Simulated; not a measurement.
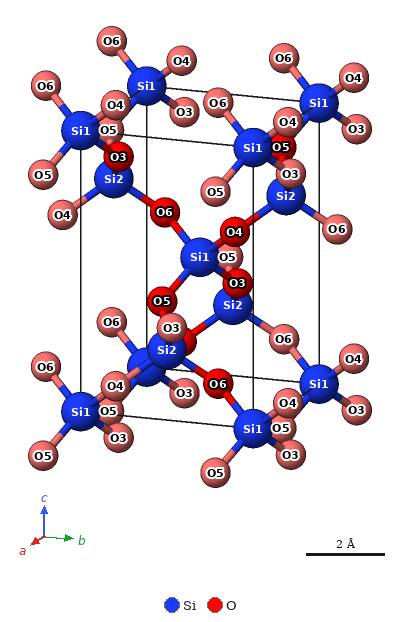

*The structure as given in the input (ball-and-stick view of the cell 2 times as large as that of the calculation, set on its symmetry axes, seen slightly off an axis; neighbours outside the cell are drawn fainter; atoms are numbered from 1 in the order of the input).*

Near neighbours in the crystal (not all of them lie inside the picture): Si has 4 O at 1.62 Å; O has 2 Si at 1.62 Å.

# SiO2: single-point calculation

SiO2 (6 atoms in the cell), computed with DFT PBEsol, scalar-relativistic, plane waves, PAW, no spin polarisation.

The structure derives from an entry of the Crystallography Open Database. It belongs to a series of runs on one base structure; here: bands on a fine mesh, Fermi surface. Figures and captions count atoms from 1; the log counts them from 0 in places.

### Input
```yaml
crystal:
  lattice:
    - [-2.3740496783, 2.3740496783, 3.7439994927]
    - [2.3740496783, -2.3740496783, 3.7439994927]
    - [2.3740496783, 2.3740496783, -3.7439994927]
  atoms:
    - { symbol: Si, position: [0.0, 0.0, 0.0] }
    - { symbol: Si, position: [0.75, 0.25, 0.5] }
    - { symbol: O, position: [0.99838, 0.625, 0.87338] }
    - { symbol: O, position: [0.375, 0.24838, 0.37338] }
    - { symbol: O, position: [0.75162, 0.125, 0.12662] }
    - { symbol: O, position: [0.875, 0.00162, 0.62662] }
basis:
  ecutwfc: 420
  ecutrho_ratio: 4
kpoints:
  mp_grid: { grid: [8, 8, 8] }
hamiltonian:
  xc: pbesol
scf:
  occupations: { method: gaussian, width: 0.05 }
output:
  forces: true
  stress: true
  eigenvalues: true
  eigenstates:
    nscf_kmesh: { grid: [14, 14, 14] }
    de_dk: true
    e_range: [-2.5, 8.474503288325]
  write_density: true
  write_potential: true
  elf: true
  volumetric_format: npy
```

Run on 8 threads of Arm Neoverse N1, 24 GiB of memory available, shared host.

Launched with:
```bash
dft run input.yaml --threads 8 --pin off --max-ram 15360MiB --backend cpu --events-out ev --progress --plain --runs-dir out
```

### Log
```
Engine: dft, aarch64-unknown-linux-gnu
Pseudopotentials: kind: paw
Pseudopotential: Si, paw, valence charge 4, recommended cutoff 420 eV (normal), Si.paw
Pseudopotential: O, paw, valence charge 6, recommended cutoff 420 eV (normal), O.paw
Functional definition: PBEsol
  exchange = pbesol_x
  correlation = pbesol_c
Crystal: 6 atoms, lattice volume = 84.406 Å³
Basis set: ecut = 420 eV, 1637 PW (Γ), exchange–correlation on 72×72×72 points (8 copies of the dense FFT grid, shifted against one another)
Bands: 22, of which v1, the nominal top of the filled ones, is band 16 counted from 1 (15 counted from 0)
Symmetry: 8 space group operations
Space group: I-42d (ITA 122), of the structure as read, at distance tolerance 4.4e-5 Å
k-points: 59 of 512 (time reversal used)
Non-local potential: Si, projectors of the file, l = 0: 2, l = 1: 2, l = 2: 2
Non-local potential: O, projectors of the file, l = 0: 2, l = 1: 2, l = 2: 1
PAW form: soft (Blöchl's): semilocal exchange-correlation on the pseudo side does not see the compensation charge
PAW frozen core: Si, regenerated for the run's functional, and the local potential with it (the file was generated under x = pbe(κ = 0.804, μ = 0.2195149727645171), c = pbe(β = 0.06672455060314922))
PAW frozen core: O, regenerated for the run's functional, and the local potential with it (the file was generated under x = pbe(κ = 0.804, μ = 0.2195149727645171), c = pbe(β = 0.06672455060314922))
PAW one-centre angular grid: Si, 110 points (default); XC on 64 Gauss nodes
PAW one-centre angular grid: O, 110 points (default); XC on 64 Gauss nodes
Initial density: superposition of atomic densities (neutral atoms: chi_scale 0, normalization atom), corrected by the library's trained network
Initial wavefunctions: pseudopotential atomic-orbital guess
Functional: x = pbesol(κ = 0.804, μ = 0.12345679012345678), c = pbesol(β = 0.046)
SCF iter   1: F=—  HF=-3493.215164 eV  |F-HF|=—  |Δ(HF+E_count)|=         —  Δρ=1.04e-2  dr2=6.87e-2  ethr=1.77e-3  ⟨swp⟩=6.5  Hψ=7560  notcnv=0
preconditioner: auto → none  [insulator: Δε(μ)=5.868 eV  Ē_g=16.508 eV  σ=0.050 eV  W_gap=1.00  n_scr=14 (ndim 8)  ℏωp=22.9 eV  f_vac=0.207  D(μ)=0.00/eV (n_scr^D=0)  ε∞_Penn≈2.9]
SCF iter   2: F=—  HF=-3493.199669 eV  |F-HF|=—  |Δ(HF+E_count)|=   1.55e-2  Δρ=3.89e-3  dr2=7.91e-3  ethr=2.15e-4  ⟨swp⟩=2.0  Hψ=2766  notcnv=0  defer=111
SCF iter   3: F=—  HF=-3493.197343 eV  |F-HF|=—  |Δ(HF+E_count)|=   2.33e-3  Δρ=5.36e-4  dr2=8.18e-5  ethr=2.47e-5  ⟨swp⟩=2.0  Hψ=2095  notcnv=0  defer=111
SCF iter   4: F=—  HF=-3493.197602 eV  |F-HF|=—  |Δ(HF+E_count)|=   2.59e-4  Δρ=7.54e-5  dr2=2.30e-6  ethr=2.56e-7  ⟨swp⟩=2.0  Hψ=2129  notcnv=0  defer=111
SCF iter   5: F=—  HF=-3493.197603 eV  |F-HF|=—  |Δ(HF+E_count)|=   6.47e-7  Δρ=2.98e-5  dr2=2.67e-7  ethr=7.18e-9  ⟨swp⟩=2.5  Hψ=1960  notcnv=0  defer=111
SCF iter   6: F=—  HF=-3493.197603 eV  |F-HF|=—  |Δ(HF+E_count)|=   1.09e-7  Δρ=1.56e-6  dr2=1.15e-9  ethr=8.33e-10  ⟨swp⟩=2.0  Hψ=1998  notcnv=0  defer=111
SCF iter   7: F=—  HF=-3493.197603 eV  |F-HF|=—  |Δ(HF+E_count)|=   2.22e-9  Δρ=4.91e-7  dr2=7.59e-11  ethr=3.59e-12  ⟨swp⟩=2.0  Hψ=2123  notcnv=0  defer=111
SCF iter   8: F=-3493.197603 eV  HF=-3493.197603 eV  |F-HF|=1.82e-12  |Δ(HF+E_count)|=  1.65e-10  Δρ=2.46e-8  dr2=4.95e-13  ethr=1.00e-12  ⟨swp⟩=11.4  Hψ=7310  notcnv=0
SCF 1 converged in 8 iterations: F = -3493.197603 eV  dr2 = 4.95e-13
  greatest PAW one-centre occupation: 0.862 electrons in one spin orbital (limit 2), on the O atom at site 5 (counted from 0), in its partial waves of l = 0
NSCF: frozen V_eff on 244 k-points
SCF converged after 8 iterations
Free energy (F): -3493.197603 eV
Harris-Foulkes:  -3493.197603 eV  (|F-HF|=1.82e-12)
Internal energy: -3493.197603 eV  (E = F + TS)
E sigma→0 (E₀):  -3493.197603 eV
Fermi energy:    4.074407 eV
--- Per-component energies (eV) ---
  E_band       = -173.582688
  E_kinetic    = 801.892300
  E_local      = -2193.815782  (includes V_loc(G=0)·N_el)
  E_nonlocal   = 242.187851
  E_hartree    = 799.908224
  E_xc         = -403.252747
  E_vxc        = -470.817453  (∫ρ·V_xc dr)
  E_paw        = -1611.631658  (= ΣΔE_a)
  E_vpaw       = -152.856440  (= ΣTr[D̂ρ^β])
  E_aug_tail   = 0.010372  (compensation charges beyond the density's cutoff)
  E_ewald      = -1128.700436
  E_core_change = 0.204273  (= ΣΔE_core)
  E_smearing   = -0.000000  (= −TS)
  E_closure    = -0.000000  (closes the sum)
  Σ components = -3493.197603   (vs F -3493.197603, Δ=0.00e0)
--- Forces (eV/Å), atoms counted from 1 ---
  atom   1  Si     0.00000000     0.00000000    -0.00000000
  atom   2  Si    -0.00000000     0.00000000     0.00000000
  atom   3  O      0.00000000    -0.00629928     0.00000000
  atom   4  O     -0.00629928    -0.00000000     0.00000000
  atom   5  O      0.00000000     0.00629928    -0.00000000
  atom   6  O      0.00629928    -0.00000000     0.00000000
  max |Σ_I F_I| component: 8.33e-17 eV/Å
--- Stress (GPa, compression-positive) ---
        1.759589      -0.000000       0.000000
        0.000000       1.759589      -0.000000
        0.000000      -0.000000      -0.280702
  P = ⅓ Tr σ = 1.0795 GPa (10.795 kbar)
--- Band table (eV; the first three rows and the last of 59) ---
  k-point 0: bands = ["-17.9352", "-15.7868", "-15.7679", "-15.7679", "-7.7159", "-4.1862", "-4.1862", "-3.9154", "-1.3911", "-0.9369", "-0.2647", "-0.2647", "-0.2298", "0.0436", "1.0870", "1.0870", "7.0615", "9.6816", "12.3059", "12.3059", "12.4782", "12.7218"]
  k-point 1: bands = ["-17.8661", "-15.8745", "-15.7924", "-15.7783", "-7.5685", "-4.3529", "-4.1100", "-3.8047", "-1.4526", "-0.8706", "-0.5125", "-0.2989", "-0.2560", "0.1599", "1.0569", "1.0605", "7.4321", "9.9271", "11.7065", "12.1815", "12.5170", "12.6093"]
  k-point 2: bands = ["-17.6657", "-16.1555", "-15.8126", "-15.8033", "-7.1596", "-4.7219", "-3.9068", "-3.6314", "-1.5980", "-0.9376", "-0.7387", "-0.5155", "-0.1851", "0.3360", "0.9873", "0.9894", "8.3680", "10.5434", "11.1633", "11.7552", "12.3790", "12.6822"]
  k-point 58: bands = ["-17.0047", "-17.0047", "-15.8030", "-15.8030", "-5.6769", "-5.6769", "-3.5805", "-3.5805", "-1.2937", "-1.2937", "-0.8555", "-0.8555", "-0.4229", "-0.4229", "0.9813", "0.9813", "10.0657", "10.0657", "10.6957", "10.6957", "13.2571", "13.2571"]
--- Fermi surface from the table of eigenstates not read: on its mesh, or on one of the eight of every second point, the electrons fill whole bands (an insulator's do; a metal wants a denser output.eigenstates.nscf_kmesh) ---
```

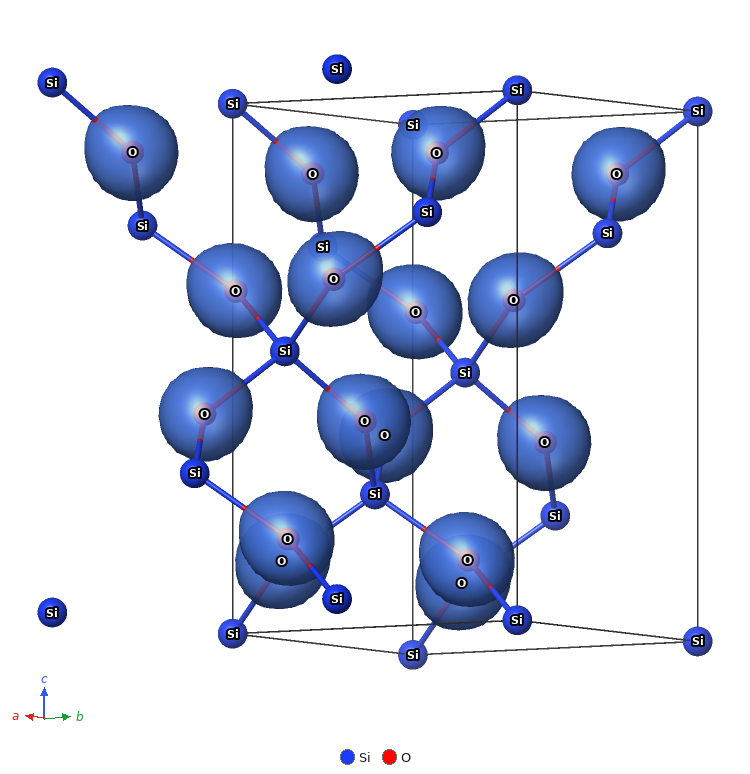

*Isosurface of the valence charge density (pseudo) at 1.5 e/Å³ (blue), seen at an oblique angle. Sticks mark near contacts. The outline is the cell set on symmetry axes.*

At this value the density breaks into separate islands; it holds about 50 % of the electrons treated as valence. It is pinched off along the Si–O (1.62 Å) contacts. On the grid the lowest density along these lines, outside the cores, is 1 e/Å³ (Si–O, 1.62 Å). In a PAW calculation such maps are meaningful between the atoms, not at the nuclei.

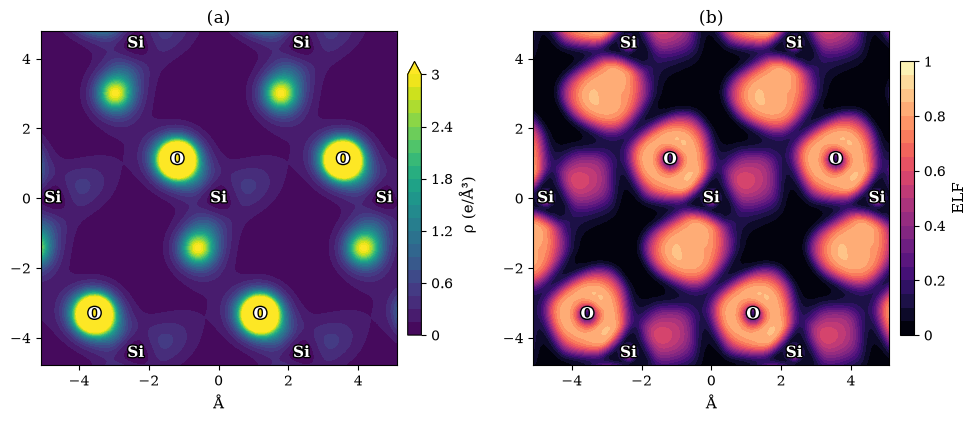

*(a) valence charge density (pseudo); (b) electron localisation function on the (101) plane of the conventional cell.*

The section cuts through Si and O sites. Away from the nuclei the density in this plane falls to 0.006 e/Å³ at its lowest.

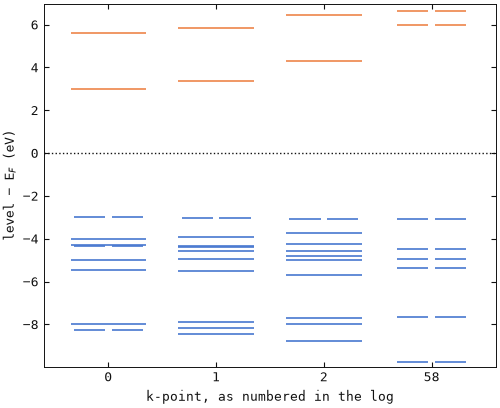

*Kohn–Sham levels near the Fermi level (dotted) at the few k-points that the log prints; levels within 0.02 eV of each other stand side by side.*

Among these points the highest filled and lowest empty levels are 5.97 eV apart, which is the gap on the mesh.

### Key numbers

```tsv
quantity	value
outcome	converged
space group (tolerance 0.01 Å)	I-42d (122)
electrons treated	32
free energy	−3493.1976 eV
Fermi energy	4.074 eV
gap on the k-point mesh	5.97 eV
pressure	1.08 GPa
largest force (length of the vector)	0.006 eV/Å
wall time	12 s (CPU time 92 s)
peak memory	0.57 GiB
```
